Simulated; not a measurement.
Single-point calculation of C4H12FInN2

- system: C4H12FInN2, multiplicity 3
- method: UKS SVWN5/def2-mTZVP

The geometry was changed on purpose from one at this level: PBE0-D4/def2-TZVP. Figures and captions count atoms from 1; the log counts them from 0 in places.

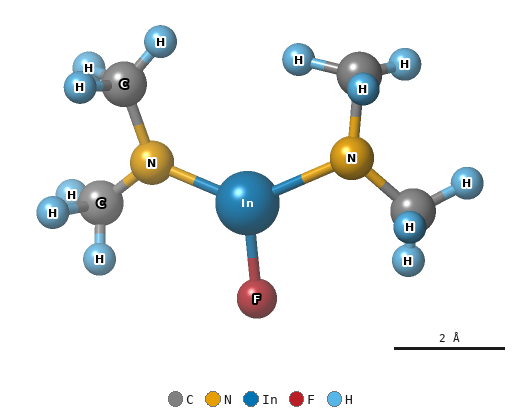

Fig. 1: The input geometry (ball-and-stick view, seen at a tilt). Sticks mark near contacts. Bond lengths as drawn: C–H 0.91 to 1.35 Å, C–N 1.30 to 1.56 Å, F–In 1.83 Å and In–N 1.94 to 2.23 Å.

Summary

- outcome: converged
- total energy: −15117.8378 eV
- ⟨S²⟩: 2.005
- SCF solution under orbital rotations: stable
- largest force (length of the vector): 11.125 eV/Å
- dipole moment: 3.54 D
- hardware: 4 CPU threads, shared host
- wall time: 16 s (CPU time 53 s)
- peak memory: 0.82 GiB

Input file
```yaml
crystal:
  periodic: [false, false, false]
  atoms:
    - {symbol: C, position_ang: [2.235203, -1.239549, -0.363218]}
    - {symbol: N, position_ang: [1.324575, -0.241407, -1.144305]}
    - {symbol: C, position_ang: [1.818766, 0.048359, -2.315748]}
    - {symbol: In, position_ang: [-0.266838, 0.645562, -0.474011]}
    - {symbol: F, position_ang: [-1.004821, 1.788020, -1.695192]}
    - {symbol: N, position_ang: [-1.518924, 0.465377, 1.362045]}
    - {symbol: C, position_ang: [-1.269488, -0.743304, 2.274318]}
    - {symbol: C, position_ang: [-2.851973, 1.127413, 1.123310]}
    - {symbol: H, position_ang: [3.233102, -0.761840, -0.152900]}
    - {symbol: H, position_ang: [2.469937, -2.152813, -1.327981]}
    - {symbol: H, position_ang: [1.863123, -1.779865, 0.440089]}
    - {symbol: H, position_ang: [2.065483, -0.493493, -3.002840]}
    - {symbol: H, position_ang: [2.882051, 0.658743, -2.145128]}
    - {symbol: H, position_ang: [1.659111, 0.973831, -2.753059]}
    - {symbol: H, position_ang: [-0.353672, -1.230967, 1.635256]}
    - {symbol: H, position_ang: [-2.207391, -1.239750, 2.258414]}
    - {symbol: H, position_ang: [-1.017008, 0.067973, 2.932835]}
    - {symbol: H, position_ang: [-3.704926, 0.611669, 1.658194]}
    - {symbol: H, position_ang: [-3.115143, 1.653922, 0.335572]}
    - {symbol: H, position_ang: [-2.332137, 2.208971, 2.033760]}
basis:
  gaussian: {orbitals: def2-mTZVP}
magnetization: {spin_polarized: true, initial_magnetization: 2}
hamiltonian: {xc: {name: SVWN5}}
scf: {lower_state_search: full}
output: {forces: true}
```

Command:
```bash
dft run in.yaml --threads 4 --pin off --events-out ev --progress --plain --max-ram 66560MiB --backend cpu
```

Output
```
Functional definition: SVWN5
  name "SVWN5"
  cite "Dirac, Proc. Camb. Phil. Soc. 26, 376 (1930) doi:10.1017/S0305004100016108"
  cite "Slater, Phys. Rev. 81, 385 (1951) doi:10.1103/PhysRev.81.385"
  cite "Vosko, Wilk & Nusair, Can. J. Phys. 58, 1200 (1980) doi:10.1139/p80-159"
  exchange = slater_x
  correlation = vwn5_c
2047 factors; their error is unknown
mean field evaluation 1: about -15083.9063 eV, gradient 8.7e1 eV
mean field evaluation 2: about -14894.5014 eV, gradient 1.8e2 eV
mean field evaluation 4: about -15106.7437 eV, gradient 4.5e1 eV
mean field evaluation 8: about -15117.8568 eV, gradient 4.2e0 eV
mean field evaluation 16: about -15117.8376 eV, gradient 1.2e-1 eV
mean field evaluation 32: about -15114.7009 eV, gradient 1.4e1 eV
mean field evaluation 64: about -15117.4296 eV, gradient 7.2e0 eV
mean field evaluation 96: about -15096.1062 eV, gradient 3.2e1 eV
mean field evaluation 128: about -15117.8377 eV, gradient 3.6e-3 eV
mean field evaluation 160: about -15088.2517 eV, gradient 6.9e1 eV
mean field evaluation 192: about -15117.7489 eV, gradient 4.5e0 eV
mean field -15117.83771088 eV, -555.5702886365 hartree, gradient 2.7e-5 eV, S^2 2.004527; 11 other end points of the search recorded, 0 dependent functions left out
the calculation of the forces begins
reference -15117.83777583 eV, -555.5702910231 hartree; 41, 39 occupied and 164, 166 virtual orbitals, 2047 factors
Total energy: -15117.83777583 eV, -555.5702910231 hartree
Atom 0 at     2.235203    -1.239549    -0.363218 Å, force     0.665899     0.292018    -6.589922 eV/Å
Atom 1 at     1.324575    -0.241407    -1.144305 Å, force     1.733491    -4.370820     4.540405 eV/Å
Atom 2 at     1.818766     0.048359    -2.315748 Å, force     3.061330     8.419037     4.888559 eV/Å
Atom 3 at    -0.266838     0.645562    -0.474011 Å, force    -0.035563    -1.450088     4.030164 eV/Å
Atom 4 at    -1.004821     1.788020    -1.695192 Å, force    -1.881259     2.881331    -3.106608 eV/Å
Atom 5 at    -1.518924     0.465377     1.362045 Å, force    -2.444571    -0.175300    -3.002743 eV/Å
Atom 6 at    -1.269488    -0.743304     2.274318 Å, force     1.371659     2.507903    -4.250197 eV/Å
Atom 7 at    -2.851973     1.127413     1.123310 Å, force     4.138356    -1.957359     9.233529 eV/Å
Atom 8 at     3.233102    -0.761840    -0.152900 Å, force    -0.653460    -0.209347    -0.128748 eV/Å
Atom 9 at     2.469937    -2.152813    -1.327981 Å, force    -0.336609     2.276327     2.846796 eV/Å
Atom 10 at     1.863123    -1.779865     0.440089 Å, force    -1.333782    -0.749298     1.859270 eV/Å
Atom 11 at     2.065483    -0.493493    -3.002840 Å, force     2.408280    -7.645753    -7.714012 eV/Å
Atom 12 at     2.882051     0.658743    -2.145128 Å, force    -0.243988    -1.599063     0.161950 eV/Å
Atom 13 at     1.659111     0.973831    -2.753059 Å, force    -2.771428     2.328566    -1.213258 eV/Å
Atom 14 at    -0.353672    -1.230967     1.635256 Å, force    -1.618354     0.522603     1.787184 eV/Å
Atom 15 at    -2.207391    -1.239750     2.258414 Å, force    -0.869981    -1.096899     0.912449 eV/Å
Atom 16 at    -1.017008     0.067973     2.932835 Å, force     0.719085    -0.861873     2.736079 eV/Å
Atom 17 at    -3.704926     0.611669     1.658194 Å, force     0.627327     0.546069    -0.379248 eV/Å
Atom 18 at    -3.115143     1.653922     0.335572 Å, force    -0.537160     2.380272    -4.678490 eV/Å
Atom 19 at    -2.332137     2.208971     2.033760 Å, force    -1.999274    -2.038325    -1.933161 eV/Å
Dipole moment:    -0.139470    -0.372499     0.621256 e Å
```

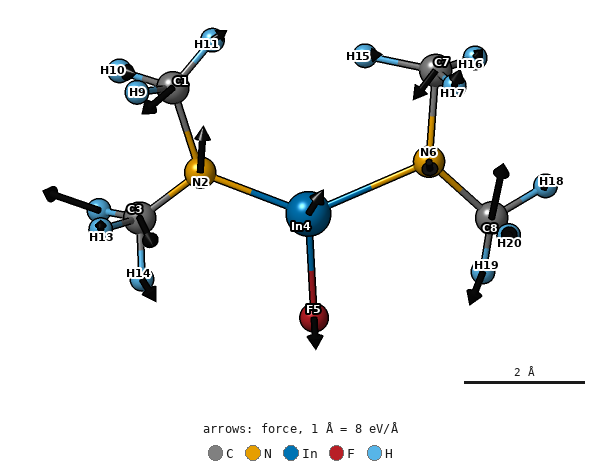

Fig. 2: Forces on the atoms as black arrows (ball-and-stick view, seen at a tilt; atoms are numbered from 1 in the order of the input); the smallest are left out. The largest act on H12 (11.12 eV/Å); C8 (10.31 eV/Å); C3 (10.21 eV/Å); C1 (6.63 eV/Å), among others. The geometry is not a stationary point of this energy.

Hardware: 4 threads of AMD EPYC 7R13. The machine was shared, and the program was a development build.
